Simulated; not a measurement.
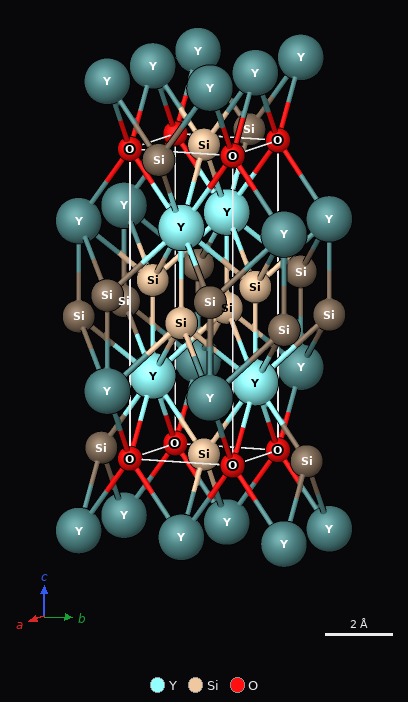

**Figure 1.** The structure (ball-and-stick view of the cell of the calculation, seen slightly off an axis; neighbours outside the cell are drawn fainter).

**Run report: Y2Si3O, single-point calculation**

System: Y2Si3O (P-4m2, 6 atoms in the cell).
Method: DFT PBE, scalar-relativistic, plane waves, PAW, spin-polarised.

The structure was made by a generator, so it may or may not be a known phase.

**Input file**
```yaml
crystal:
  lattice:
    - [3.3763614995, 0.0, 0.0]
    - [0.0, 3.3763614995, 0.0]
    - [0.0, 0.0, 9.4259615517]
  atoms:
    - { symbol: "Y", position: [0.0, 0.5, 0.7571229776] }
    - { symbol: "Y", position: [0.5, 0.0, 0.2428770224] }
    - { symbol: Si, position: [0.5, 0.5, 0.0] }
    - { symbol: Si, position: [0.0, 0.5, 0.4482163573] }
    - { symbol: Si, position: [0.5, 0.0, 0.5517836427] }
    - { symbol: O, position: [0.0, 0.0, 0.0], spin: 1.0 }
basis:
  ecutwfc: 420
kpoints:
  mp_grid: { grid: [6, 6, 2] }
hamiltonian:
  xc: pbe
scf:
  occupations: { method: gaussian, width: 0.1 }
  lower_state_search: "off"
output:
  forces: true
  stress: true
  eigenvalues: true
  populations: true
magnetization:
  spin_polarized: true
```

Hardware: 1 thread of Intel Xeon (Sapphire Rapids), 32 GiB of memory available, shared host.

Launch command:
```bash
dft run input.yaml --threads 1 --pin off --max-ram 2560MiB --backend cpu --events-out ev --progress --plain --runs-dir out
```

**Output**
```
Engine: dft, x86_64-unknown-linux-gnu
Pseudopotentials: kind: paw
Pseudopotential: Y, paw, valence charge 11, recommended cutoff 420 eV (normal), Y.paw
Pseudopotential: Si, paw, valence charge 4, recommended cutoff 420 eV (normal), Si.paw
Pseudopotential: O, paw, valence charge 6, recommended cutoff 420 eV (normal), O.paw
Functional definition: PBE
  parameter kappa = 0.804
  parameter beta = 0.06672455060314922
  exchange = pbe_x(kappa = kappa, mu = beta*pi^2/3)
  correlation = pbe_c(beta = beta)
Crystal: 6 atoms, lattice volume = 107.454 Å³
Basis set: ecut = 420 eV, 2111 PW (Γ), exchange–correlation on 48×48×128 points (8 copies of the dense FFT grid, shifted against one another)
Bands: 27, of which v1, the nominal top of the filled ones, is band 20 counted from 1 (19 counted from 0)
Symmetry: 8 space group operations
Space group: P-4m2 (ITA 115), of the structure as read, at distance tolerance 4.8e-5 Å
Magnetic group: BNS 115.283 (UNI 943), of the structure as read, at distance tolerance 4.8e-5 Å
k-points: 20 of 72
Non-local potential: Y, projectors of the file, l = 0: 3, l = 1: 2, l = 2: 2, l = 3: 1
Non-local potential: Si, projectors of the file, l = 0: 2, l = 1: 2, l = 2: 2
Non-local potential: O, projectors of the file, l = 0: 2, l = 1: 2, l = 2: 1
PAW form: soft (Blöchl's): semilocal exchange-correlation on the pseudo side does not see the compensation charge
PAW one-centre angular grid: Y, 590 points (default); XC on 64 Gauss nodes
PAW one-centre angular grid: Si, 110 points (default); XC on 64 Gauss nodes
PAW one-centre angular grid: O, 110 points (default); XC on 64 Gauss nodes
Initial density: superposition of atomic densities (chi_scale 0.1, normalization cell, long waves 75 % of neutral atoms (reshape's long-wave potential 1.75 eV rms, cloud 2.56 Å wide))
Starting moments: Σ|m| = 1 μB on 1 of 6 sites
Initial wavefunctions: pseudopotential atomic-orbital guess
Functional: x = pbe(κ = 0.804, μ = 0.2195149727645171), c = pbe(β = 0.06672455060314922)
SCF iter   1: F=—  HF=-10187.616828 eV  |F-HF|=—  |Δ(HF+E_count)|=         —  Δρ=1.39e-1 (↑1.39e-1 ↓1.02e-1)  dr2=2.12e2  dr2_m=3.69e-1  M=0.657 μB ∫|m|=0.663 μB  β_m=0.30  ethr=3.10e-3  ⟨swp⟩=7.0  Hψ=5645  notcnv=0
preconditioner: auto → Kerker (q_TF=auto, 2.314 Å⁻¹)  [metal: Δε(μ)=0.018 eV  Ē_g=6.597 eV  σ=0.100 eV  W_gap=0.10  n_scr=26 (ndim 8)  ℏωp=17.5 eV  f_vac=0.000  D(μ)=4.89/eV (n_scr^D=48)]
spin=Collinear: Kerker preconditioning applied to the charge; magnetization (m = ρ↑ − ρ↓) channel mixes plain (no charge-response kernel on spin).
SCF iter   2: F=—  HF=-10175.454543 eV  |F-HF|=—  |Δ(HF+E_count)|=    1.22e1  Δρ=4.67e-2 (↑2.64e-2 ↓4.67e-2)  dr2=1.55e1  dr2_m=2.93e-1  M=0.032 μB ∫|m|=0.322 μB  β_m=0.30  ethr=3.10e-3  ⟨swp⟩=4.4  Hψ=2905  notcnv=0  defer=71
preconditioner: auto → Resta (q_TF=auto, 2.314 Å⁻¹)  ε∞=8.1  [insulator: Δε(μ)=0.117 eV  Ē_g=6.324 eV  σ=0.100 eV  W_gap=0.58  n_scr=26 (ndim 8)  ℏωp=16.8 eV  f_vac=0.000  D(μ)=1.94/eV (n_scr^D=4)  ε∞_Penn≈8.1]
spin=Collinear: Resta preconditioning applied to the charge; magnetization (m = ρ↑ − ρ↓) channel mixes plain (no charge-response kernel on spin).
SCF iter   3: F=—  HF=-10173.810511 eV  |F-HF|=—  |Δ(HF+E_count)|=    1.64e0  Δρ=2.18e-2 (↑1.78e-2 ↓2.18e-2)  dr2=6.29e0  dr2_m=1.69e-1  M=0.027 μB ∫|m|=0.283 μB  β_m=0.30  ethr=3.10e-3  ⟨swp⟩=3.3  Hψ=2256  notcnv=0  defer=78
SCF iter   4: F=—  HF=-10173.024878 eV  |F-HF|=—  |Δ(HF+E_count)|=   7.86e-1  Δρ=1.69e-2 (↑1.69e-2 ↓8.78e-3)  dr2=6.54e-1  dr2_m=1.09e-1  M=0.036 μB ∫|m|=0.217 μB  β_m=0.30  ethr=3.10e-3  ⟨swp⟩=4.2  Hψ=2159  notcnv=0  defer=75
SCF iter   5: F=—  HF=-10172.918980 eV  |F-HF|=—  |Δ(HF+E_count)|=   1.06e-1  Δρ=1.30e-2 (↑5.46e-3 ↓1.30e-2)  dr2=1.06e-1  dr2_m=6.93e-2  M=0.048 μB ∫|m|=0.157 μB  β_m=0.30  ethr=1.64e-3  ⟨swp⟩=3.9  Hψ=2106  notcnv=0  defer=67
SCF iter   6: F=—  HF=-10172.921735 eV  |F-HF|=—  |Δ(HF+E_count)|=   2.76e-3  Δρ=9.21e-3 (↑4.79e-3 ↓9.21e-3)  dr2=1.01e-1  dr2_m=4.38e-2  M=0.036 μB ∫|m|=0.128 μB  β_m=0.30  ethr=2.64e-4  ⟨swp⟩=2.6  Hψ=1811  notcnv=0  defer=66
Mixer restart at iter 6: flushing history
spin-set hold released at iteration 6 (site moments contracting): the magnetisation degrees of freedom join the quasi-Newton model from the next iteration; the mixer history was flushed
SCF iter   7: F=—  HF=-10172.920826 eV  |F-HF|=—  |Δ(HF+E_count)|=   9.09e-4  Δρ=5.47e-3 (↑5.47e-3 ↓5.30e-3)  dr2=1.08e-2  dr2_m=2.71e-2  M=0.030 μB ∫|m|=0.108 μB  β_m=0.49  ethr=2.53e-4  ⟨swp⟩=1.8  Hψ=1271  notcnv=0  defer=65
SCF iter   8: F=—  HF=-10172.930552 eV  |F-HF|=—  |Δ(HF+E_count)|=   9.73e-3  Δρ=3.96e-3 (↑1.96e-3 ↓3.96e-3)  dr2=7.49e-3  dr2_m=8.28e-3  M=0.015 μB ∫|m|=0.069 μB  β_m=0.61  ethr=2.70e-5  ⟨swp⟩=2.1  Hψ=1534  notcnv=0  defer=61
SCF iter   9: F=—  HF=-10172.934127 eV  |F-HF|=—  |Δ(HF+E_count)|=   3.58e-3  Δρ=1.09e-3 (↑1.09e-3 ↓2.56e-4)  dr2=1.05e-3  dr2_m=4.20e-4  M=0.001 μB ∫|m|=0.024 μB  β_m=0.64  ethr=1.87e-5  ⟨swp⟩=1.6  Hψ=1385  notcnv=0  defer=61
SCF iter  10: F=—  HF=-10172.934255 eV  |F-HF|=—  |Δ(HF+E_count)|=   1.28e-4  Δρ=2.39e-4 (↑9.75e-5 ↓2.39e-4)  dr2=5.20e-5  dr2_m=2.11e-5  M=-0.001 μB ∫|m|=0.009 μB  β_m=0.68  ethr=2.62e-6  ⟨swp⟩=1.6  Hψ=1267  notcnv=0  defer=61
SCF iter  11: F=—  HF=-10172.934308 eV  |F-HF|=—  |Δ(HF+E_count)|=   5.27e-5  Δρ=5.83e-5 (↑5.38e-5 ↓5.83e-5)  dr2=1.23e-6  dr2_m=2.70e-6  M=-0.000 μB ∫|m|=0.005 μB  β_m=0.84  ethr=1.30e-7  ⟨swp⟩=2.1  Hψ=1453  notcnv=0  defer=61
iter 12 did not close the SCF: its close was put off for a magnetic moment that had not settled (scf_convergence_deferred on its scf_iter line)
SCF iter  12: F=-10172.934316 eV  HF=-10172.934316 eV  |F-HF|=2.34e-7  |Δ(HF+E_count)|=   8.05e-6  Δρ=1.12e-5 (↑1.12e-5 ↓9.81e-6)  dr2=7.48e-8  dr2_m=9.64e-8  M=0.000 μB ∫|m|=0.002 μB  β_m=0.92  ethr=2.50e-10  ⟨swp⟩=11.3  Hψ=7323  notcnv=0
iter 13 did not close the SCF: its close was put off for a magnetic moment that had not settled (scf_convergence_deferred on its scf_iter line)
SCF iter  13: F=-10172.934317 eV  HF=-10172.934317 eV  |F-HF|=2.72e-8  |Δ(HF+E_count)|=   4.65e-7  Δρ=2.87e-6 (↑2.87e-6 ↓2.84e-6)  dr2=2.35e-9  dr2_m=7.65e-9  M=0.001 μB ∫|m|=0.001 μB  β_m=0.96  ethr=1.87e-10  ⟨swp⟩=2.3  Hψ=3883  notcnv=0
iter 14 did not close the SCF: its close was put off for a magnetic moment that had not settled (scf_convergence_deferred on its scf_iter line)
SCF iter  14: F=-10172.934317 eV  HF=-10172.934317 eV  |F-HF|=2.92e-9  |Δ(HF+E_count)|=   5.54e-8  Δρ=8.98e-7 (↑8.72e-7 ↓8.98e-7)  dr2=8.49e-11  dr2_m=7.52e-10  M=0.001 μB ∫|m|=0.001 μB  β_m=0.98  ethr=5.87e-12  ⟨swp⟩=1.6  Hψ=3745  notcnv=0
iter 15 did not close the SCF: its close was put off for a magnetic moment that had not settled (scf_convergence_deferred on its scf_iter line)
SCF iter  15: F=-10172.934317 eV  HF=-10172.934317 eV  |F-HF|=5.24e-10  |Δ(HF+E_count)|=   6.67e-9  Δρ=4.05e-7 (↑4.04e-7 ↓4.05e-7)  dr2=4.61e-12  dr2_m=1.60e-10  M=0.001 μB ∫|m|=0.001 μB  β_m=0.99  ethr=1.00e-12  ⟨swp⟩=1.2  Hψ=3421  notcnv=0
iter 16 did not close the SCF: its close was put off for a magnetic moment that had not settled (scf_convergence_deferred on its scf_iter line)
SCF iter  16: F=-10172.934317 eV  HF=-10172.934317 eV  |F-HF|=3.44e-10  |Δ(HF+E_count)|=   1.43e-9  Δρ=3.41e-7 (↑3.41e-7 ↓3.40e-7)  dr2=3.03e-12  dr2_m=1.14e-10  M=0.001 μB ∫|m|=0.001 μB  β_m=1.00  ethr=1.00e-12  ⟨swp⟩=1.0  Hψ=2983  notcnv=0
iter 17 did not close the SCF: its close was put off for a magnetic moment that had not settled (scf_convergence_deferred on its scf_iter line)
SCF iter  17: F=-10172.934317 eV  HF=-10172.934317 eV  |F-HF|=2.38e-10  |Δ(HF+E_count)|=   1.25e-9  Δρ=2.97e-7 (↑2.97e-7 ↓2.88e-7)  dr2=1.05e-11  dr2_m=8.36e-11  M=0.000 μB ∫|m|=0.001 μB  β_m=1.00  ethr=1.00e-12  ⟨swp⟩=1.0  Hψ=2978  notcnv=0
iter 18 did not close the SCF: its close was put off for a magnetic moment that had not settled (scf_convergence_deferred on its scf_iter line)
SCF iter  18: F=-10172.934317 eV  HF=-10172.934317 eV  |F-HF|=1.15e-10  |Δ(HF+E_count)|=   1.49e-9  Δρ=2.35e-7 (↑2.28e-7 ↓2.35e-7)  dr2=2.96e-11  dr2_m=4.83e-11  M=0.000 μB ∫|m|=0.000 μB  β_m=1.00  ethr=1.00e-12  ⟨swp⟩=1.0  Hψ=3100  notcnv=0
SCF iter  19: F=-10172.934317 eV  HF=-10172.934317 eV  |F-HF|=2.36e-11  |Δ(HF+E_count)|=   1.86e-9  Δρ=9.53e-8 (↑9.53e-8 ↓8.68e-8)  dr2=3.18e-11  dr2_m=6.27e-13  M=0.000 μB ∫|m|=0.000 μB  ethr=1.00e-12  ⟨swp⟩=1.2  Hψ=3758  notcnv=0
WARN: the starting moments were not kept: the SCF closed with an absolute magnetisation of 2.1e-5 μB, where they sum to 1 μB in size (1 site). That is at most 0.1 of that sum. Measured as dr2_m measures the in/out step, that magnetisation stands 2.1e-11 eV from none, at or under the dr2_threshold of 1.0e-7 eV: it is no larger than a step whose dr2_m would equal this threshold. The system may hold no moment; this SCF shows only that its start led to no more than that. To try another start: raise the starting moments (crystal.atoms[].spin, magnetization.per_species, magnetization.initial_magnetization, or on a non-collinear deck that types none of these the spinor_matrix: blocks that start its atoms; where the total moment is fixed, keep their sum and leave initial_magnetization as it is; typed ones take the place of any that the run laid by itself, positive ones on a crystal's lanthanoids without a Hubbard term where scf.initial_density.shell_occupations: [] is typed) or, if the notice of its spin-set hold's release reads "site moments contracting" or "site moments show no strong build", lengthen the hold (scf.mixing.spin_hold: { on: { confirm: 4 } }). Each may lead to a state that holds a moment. A second SCF, from the converged charge density, with the starting moments and any scf.initial_density.shell_occupations laid on it anew, would have followed, and was not run: the deck does not ask for one (magnetization.retry_lost_moments is false, the default). To let it run, set magnetization.retry_lost_moments: true and run the deck again, where that key's refused combinations let it; where memory then withholds it, that run's warning says so.
SCF 1 converged in 19 iterations: F = -10172.934317 eV  dr2 = 3.18e-11
  greatest PAW one-centre occupation: 0.993 electrons in one spin orbital (limit 2), on the Y atom at site 1 (counted from 0), in its partial waves of l = 0
```

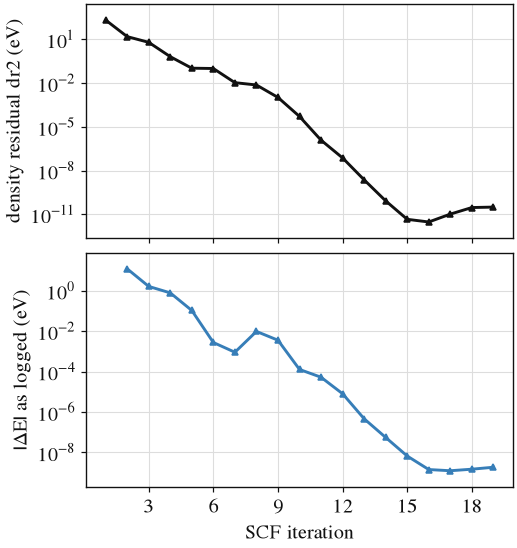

**Figure 2.** Convergence of the self-consistent field: density residual dr2 and size of the energy change against the SCF iteration. The residual falls unevenly and jumps up by a factor of two or more 2 times on the way down.

```
SCF converged after 19 iterations
Magnetization: 0.0000 μB (20.0000 up, 20.0000 down)
Absolute magnetization: 0.0000 μB (∫|ρ↑−ρ↓|, with the PAW one-centre terms)
Spin contamination: 0.0000 ħ² per cell (⟨S²⟩ above its minimum at these occupations)
Per-site moments (μB) at R_I (Å): [(3.49714722692836e-6, 1.1733486374836541), (3.4971472267065194e-6, 1.1733486374836541), (6.523839599827868e-7, 0.9848223462138727), (4.5998334517623106e-7, 1.0639714794473696), (4.599833453715362e-7, 1.0639714794473696), (1.502326160521007e-7, 0.9848223462138727)]
Free energy (F): -10172.934317 eV
Harris-Foulkes:  -10172.934317 eV  (|F-HF|=2.36e-11)
Internal energy: -10172.908911 eV  (E = F + TS)
E sigma→0 (E₀):  -10172.921614 eV
Entropy (-TS):   -0.025406 eV (-4.234 meV/atom)
Fermi energy:    10.671782 eV
--- Per-component energies (eV) ---
  E_band       = -146.251934
  E_kinetic    = 907.822823
  E_local      = -1600.110756  (includes V_loc(G=0)·N_el)
  E_nonlocal   = 224.739154
  E_hartree    = 552.611034
  E_xc         = -589.322758
  E_vxc        = -636.959416  (∫ρ·V_xc dr)
  E_paw        = -7344.618284  (= ΣΔE_a)
  E_vpaw       = -146.968005  (= ΣTr[D̂ρ^β])
  E_aug_tail   = 0.002313  (compensation charges beyond the density's cutoff)
  E_ewald      = -2324.032437
  E_smearing   = -0.025406  (= −TS)
  E_closure    = 0.000000  (closes the sum)
  Σ components = -10172.934317   (vs F -10172.934317, Δ=0.00e0)
--- Forces (eV/Å), atoms counted from 1 ---
  atom   1  Y     -0.00000000    -0.00000000    -0.01717453
  atom   2  Y     -0.00000000    -0.00000000     0.01717453
  atom   3  Si    -0.00000000    -0.00000000     0.00000000
  atom   4  Si    -0.00000000     0.00000000    -0.01653829
  atom   5  Si    -0.00000000    -0.00000000     0.01653829
  atom   6  O     -0.00000000     0.00000000     0.00000000
  max |Σ_I F_I| component: 3.20e-16 eV/Å
--- Stress (GPa, compression-positive) ---
       -0.078841       0.000000       0.000000
        0.000000      -0.078841       0.000000
        0.000000       0.000000       0.053745
  P = ⅓ Tr σ = -0.0346 GPa (-0.346 kbar)
--- Band table (eV; the first three rows and the last of 40) ---
  k-point 0 ↑: bands = ["-31.7973", "-31.7965", "-12.0074", "-11.8975", "-11.6284", "-11.6284", "-11.6073", "-11.6073", "-8.3477", "-0.8990", "3.7895", "4.1049", "5.9309", "5.9309", "5.9891", "7.8692", "9.2032", "9.7425", "9.7425", "10.0406", "10.4093", "11.9320", "13.1255", "13.1255", "13.4973", "14.3964", "14.5140"]
  k-point 1 ↑: bands = ["-31.7971", "-31.7967", "-11.9855", "-11.9207", "-11.6284", "-11.6284", "-11.6074", "-11.6074", "-8.3449", "-0.9071", "3.4897", "5.0823", "5.1291", "5.9329", "5.9329", "7.9633", "9.4702", "9.7154", "9.7154", "10.0195", "10.6850", "12.0438", "12.3664", "13.2525", "13.2525", "13.7734", "14.7037"]
  k-point 2 ↑: bands = ["-31.7854", "-31.7847", "-11.9737", "-11.8793", "-11.7745", "-11.7557", "-11.6157", "-11.5948", "-8.2834", "-0.5665", "3.0515", "4.4723", "5.8477", "6.0572", "6.6031", "7.5707", "8.2898", "9.2589", "10.0175", "10.4106", "11.1056", "11.5299", "12.9828", "13.0949", "13.7022", "13.9770", "14.2750"]
  k-point 19 ↓: bands = ["-31.7032", "-31.7032", "-12.1136", "-12.0951", "-12.0933", "-12.0897", "-11.7573", "-11.7573", "-7.9033", "3.9603", "3.9603", "4.3231", "4.3231", "4.4207", "5.3248", "5.3522", "6.4842", "8.6161", "8.6161", "9.4375", "10.3078", "10.5303", "12.3595", "12.3595", "14.0144", "14.0144", "14.4014"]
--- Löwdin populations: 6 sites ---
  site symbol       q [e]    m [muB]
     0      Y     10.6421     0.0000
     1      Y     10.6421     0.0000
     2     Si      3.6555     0.0000
     3     Si      4.0735     0.0000
     4     Si      4.0735     0.0000
     5      O      6.6411     0.0000
  spilling = 0.006801 (of n_electrons = 40.000000)
```

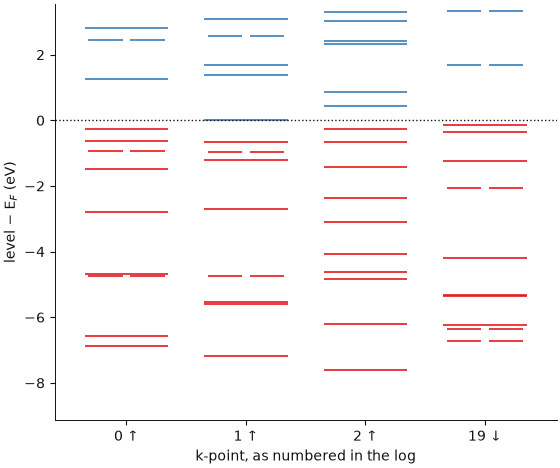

**Figure 3.** Kohn–Sham levels near the Fermi level (dotted) at the few k-points that the log prints; levels within 0.02 eV of each other stand side by side. The system is metallic on the full mesh.

**Key numbers**

| quantity | value |
| --- | --- |
| outcome | converged |
| space group (tolerance 0.01 Å) | P-4m2 (115) |
| electrons treated | 40 |
| free energy | −10172.9343 eV |
| Fermi energy | 10.672 eV |
| gap on the k-point mesh | none (metallic) |
| net moment of the cell | 0.00 μB |
| integrated absolute moment | 0.00 μB |
| pressure | −0.03 GPa |
| largest force (length of the vector) | 0.017 eV/Å |
| wall time | 17 s |
| peak memory | 0.44 GiB |

**Remarks**

Warnings of the run: some starting moments were not kept.
